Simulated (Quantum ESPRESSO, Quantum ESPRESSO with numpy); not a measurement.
## RbBr: Seebeck coefficient, 300 K against p-type doping, fitted and tested on a withheld row

System: RbBr, 1 Rb and 1 Br in the cell, space group Pm-3m. Cell as run: a = 3.966, b = 3.966, c = 3.966 Å, angles 90.0, 90.0, 90.0°, 2 atoms. From the study “Carriers in RbBr”.

Method: DFT LDA, scalar-relativistic, plane waves, PseudoDojo stringent norm-conserving pseudopotentials (Quantum ESPRESSO 7.5). Settings shared by all rows: cutoff 76 Ry. Semilocal functionals usually give gaps that are too small, and light masses that are too light along with them. Spin–orbit coupling is left out, which can shift and split bands of the heavier elements.

Mean of the diagonal.

The table, with one value held back:

| p-type doping (cm⁻³) | Seebeck coefficient, 300 K (μV/K) |
| --- | --- |
| 1.000e17 | 856.7 |
| 1.000e18 | ? |
| 3.000e18 | 563.8 |
| 1.000e19 | 460.6 |
| 3.000e19 | 367.3 |
| 1.000e20 | 268.2 |
| 3.000e20 | 186.1 |
| 1.000e21 | 118.9 |

Fit the rows given and predict the Seebeck coefficient, 300 K at p-type doping = 1.000e18 cm⁻³.

**Law.** For a non-degenerate semiconductor the Seebeck coefficient moves by (k/e) ln 10 = 198 μV/K for each decade of carriers, a straight line in log10 n. Only rows with |S| over 200 μV/K (a picked bound, near the onset of degeneracy) and past any maximum of |S| are used. In symbols, S = c0 + c1 log10 n, with Seebeck coefficient, 300 K in μV/K.

**Fit.** Least squares on 5 rows: the means are 18.7908 for log10 n and 503.32 for the value; the sums about the means are Sxx = 5.28223 and Sxy = -1038.39. So c1 = Sxy/Sxx = -196.582 and c0 = 503.32 − c1 × 18.7908 = 4197.25.

| p-type doping (cm⁻³) | log10 n | computed | fit | computed − fit |
| --- | --- | --- | --- | --- |
| 1.000e17 | 17 | 856.7 | 855.36 | 1.34 |
| 3.000e18 | 18.477 | 563.8 | 565.00 | -1.20 |
| 1.000e19 | 19 | 460.6 | 462.19 | -1.59 |
| 3.000e19 | 19.477 | 367.3 | 368.42 | -1.12 |
| 1.000e20 | 20 | 268.2 | 265.61 | 2.59 |

The slope is -197 μV/K a decade, 99 % of the non-degenerate 198.

**Prediction.** At p-type doping = 1.000e18 cm⁻³, log10 n = 18, so the law predicts 658.77 μV/K. The computed value is 658.4 μV/K, 0.37 below the prediction (0.1 % of it). The row lies between fitted rows, so this is an interpolation. The miss is smaller than the rms residual of the fit, 1.66.

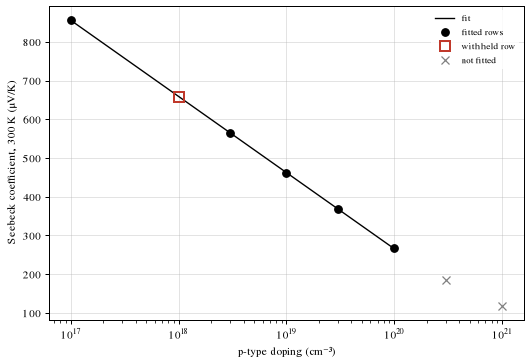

The rows, the fitted law and the withheld row.

Measured cost of this study's runs, whether or not they are used above (Quantum ESPRESSO's pw.x, LDA, RbBr, 2 atoms, cutoff 76 Ry), all on 4 MPI ranks of Arm Neoverse V1, shared host:

| run | k-mesh | dense mesh | runs | wall time |
| --- | --- | --- | --- | --- |
| SCF | 4×4×4 | – | 1 | 4.1 s |
| cell relaxation | 6×6×6 | – | 1 | 55 s |
| SCF | 6×6×6 | – | 1 | 8 s |
| states at fixed density | 16×16×16 | 16×16×16 | 1 | 38 s |
| bands at fixed density | – | – | 2 | 12 to 44 s each |

Each time is that of one step. Some steps read the files of earlier runs, which need not all be listed here.

[Hosts, paths, dates, database ids (printed as entryN), source tags and the programs' standing remarks are cut or masked in the printed files.]
